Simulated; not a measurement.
**AlBSiH (quartet): inputs that go wrong**

3 inputs are run for AlBSiH (quartet) as typed; the log has to tell whether the result can be used and what must change.

Method: the settings change from run to run; program: unnamed code, Gaussian basis.

21 further runs of the same task are left out: 12 that didn't finish, 9 set aside as unsound or not needed. Runs told in other sessions of the task aren't counted.

## (1) The geometry

The geometry is a PBE0/def2-TZVP stationary point (not a proven minimum) of the parent state, kept for this charge and spin.

4 atoms, charge 0, spin multiplicity 4.

Atoms are counted from 1 here; the program's logs count them from 0.

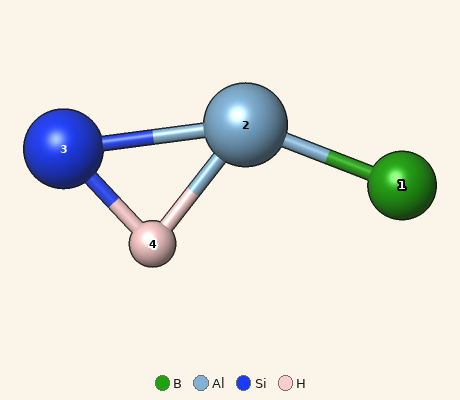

The structure; boron green, aluminium light blue, silicon blue, hydrogen pink; atoms are numbered from 1 in the order of the file.

## (2) Input 1

The input, in.yaml:

```yaml
crystal:
  periodic: [false, false, false]
  atoms:
    - {symbol: B, position_ang: [0.000000, 0.389670, 2.642240]}
    - {symbol: Al, position_ang: [0.000000, -0.298081, 0.649091]}
    - {symbol: Si, position_ang: [0.000000, 0.091685, -1.624044]}
    - {symbol: H, position_ang: [0.000000, 1.245050, -0.462962]}
basis:
  gaussian: {orbitals: STO-3G, point_charges: [{charge: 1.00, position_ang: [4.428, -0.254, 0.290]}]}
magnetization: {spin_polarized: false, initial_magnetization: 3}
correlation: {method: afqmc, electrons: outside_noble_gas}
scf: {lower_state_search: full}
```

Command:

```
> dft run in.yaml --threads 1 --pin off --events-out ev --progress --plain --max-ram 2393MiB
```

The program printed:

```text
Error: YAML parse error: error: line 11 column 23: unknown variant `afqmc`, expected one of mp2, rpa, ccsd, ccsd_t, bccd, bccd_t, ccsdt, ccsdt_q, ccsdt_q_b, ccsdtq, fci, sc_nevpt2, fic_nevpt4_sd, fic_mrcisd_q, fic_mrcisd_q_relaxed
  --> <input>:11:23
   |
 9 |   gaussian: {orbitals: STO-3G, point_charges: [{charge: 1.00, position_ang: [4.428, -0.…
10 | magnetization: {spin_polarized: false, initial_magnetization: 3}
11 | correlation: {method: afqmc, electrons: outside_noble_gas}
   |                       ^ unknown variant `afqmc`, expected one of mp2, rpa, ccsd, ccsd_t, bccd, bccd_t, ccsdt, ccsdt_q, ccsdt_q_b, ccsdtq, fci, sc_nevpt2, fic_nevpt4_sd, fic_mrcisd_q, fic_mrcisd_q_relaxed
12 | scf: {lower_state_search: full}
   |
```

Run time: 0.03 s. Hardware: 1 thread of Arm Neoverse V2, shared host.

**Diagnosis.** The run was refused. The method's name isn't one that the program knows. Cure: name one from the list in the message.

## (3) Input 2

The input, in.yaml:

```yaml
crystal:
  periodic: [false, false, false]
  atoms:
    - {symbol: B, position_ang: [0.000000, 0.389670, 2.642240]}
    - {symbol: Al, position_ang: [0.000000, -0.298081, 0.649091]}
    - {symbol: Si, position_ang: [0.000000, 0.091685, -1.624044]}
    - {symbol: H, position_ang: [0.000000, 1.245050, -0.462962]}
basis:
  gaussian: {orbitals: "6-31G*"}
magnetization: {spin_polarized: false, initial_magnetization: 3}
correlation: {method: fic_mrcisd_q, electrons: outside_noble_gas, active_space: {window: {electrons: 5, orbitals: 5}, states: [{multiplicity: 4, weights: []}]}}
```

The command is unchanged.

The program printed:

```text
Error: set 0 has no weights, but each of its states needs one positive weight
```

It took 0.03 s on 1 thread of Arm Neoverse V2, shared host.

What is wrong: The run was refused. The list of states asked for (weights, spin or count) can't be met. Fix: mend what the message names.

## (4) Input 3

The input, in.yaml:

```yaml
crystal:
  periodic: [false, false, false]
  atoms:
    - {symbol: B, position_ang: [0.000000, 0.389670, 2.642240]}
    - {symbol: Al, position_ang: [0.000000, -0.298081, 0.649091]}
    - {symbol: Si, position_ang: [0.000000, 0.091685, -1.624044]}
    - {symbol: H, position_ang: [0.000000, 1.245050, -0.462962]}
basis:
  gaussian: {orbitals: def2-TZVPP}
magnetization: {spin_polarized: false, initial_magnetization: 3}
correlation: {method: ccsdtq, electrons: all}
scf: {lower_state_search: off}
output: {forces: true}
```

The command is unchanged.

The program printed:

```text
Functional definition: HF
  name "HF"
  cite "Fock, Z. Phys. 61, 126 (1930) doi:10.1007/BF01340294"
  parent pbe
  exchange = exact_x
  correlation = 0
these checks for a lower state are left out or cut short: starts, cluster_reference, orbital_swaps, neighbouring_geometries, increment
1563 factors; integrals over basis functions are off by at most 1.8e-7 eV
mean field evaluation 1: about -15125.4491 eV, gradient 8.8e0 eV
mean field evaluation 2: about -15125.4537 eV, gradient 8.8e0 eV
mean field evaluation 4: about -15126.8832 eV, gradient 3.4e0 eV
mean field evaluation 8: about -15127.3770 eV, gradient 3.3e-1 eV
mean field evaluation 16: about -15127.3797 eV, gradient 2.9e-6 eV
mean field evaluation 32: about -15127.4125 eV, gradient 1.3e-2 eV
mean field -15127.41251592 eV, -555.9221562316 hartree, gradient 8.1e-6 eV, S^2 3.750000; 1 other end points of the search recorded, 0 dependent functions left out
reference -15127.41251592 eV, -555.9221562316 hartree; 18, 15 occupied and 111, 114 virtual orbitals, 1563 factors
```

Run time: 99 s. Hardware: 1 thread of Arm Neoverse V2, shared host.

Diagnosis: The run was cut at its time limit. The job is too large for the time given. Cure: a smaller basis or space, or a lower level; a longer limit helps only where the log shows it near its end.

## (5) Summary

| input | level | ended | cause | time |
| --- | --- | --- | --- | --- |
| 1 | 'afqmc'/STO-3G | refused | the method's name isn't one that the program knows | 0.03 s |
| 2 | MRCISD+Q(5,5)/6-31G* | refused | the list of states asked for (weights, spin or count) can't be met | 0.03 s |
| 3 | CCSDTQ on ROHF/def2-TZVPP | cut at its time limit | the job is too large for the time given | 99 s |

2 refused, 1 cut at its time limit.
